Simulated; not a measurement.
# Electron–phonon coupling in Sr

Sr, cubic, space group Im3̄m (No. 229), a = 4.579 Å. Computed with LDA: phonons by linear response on 4 × 4 × 4 wavevectors.

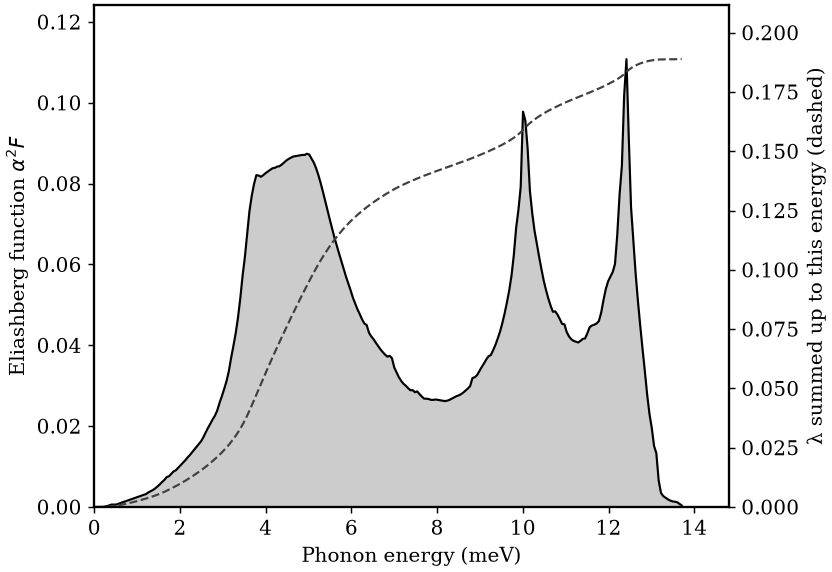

α²F counts the phonons at each energy, weighted by how strongly they scatter electrons at the Fermi level; λ is twice the integral of α²F(ω)/ω. The dashed line ends at λ = 0.19. Phonons under 5.0 meV supply half of it. The logarithmic mean of the phonon energies, weighted by the coupling, is 5.1 meV.

This is not the usual form of Sr, which has the space group Fm3̄m.

Run time: 4.5 min on 4 threads of Arm Neoverse V2, shared host (DFPT phonons and electron-phonon coupling, LDA, Sr, 1 atom, k-mesh 12×12×12, cutoff 925.2 eV, q-mesh 4×4×4).
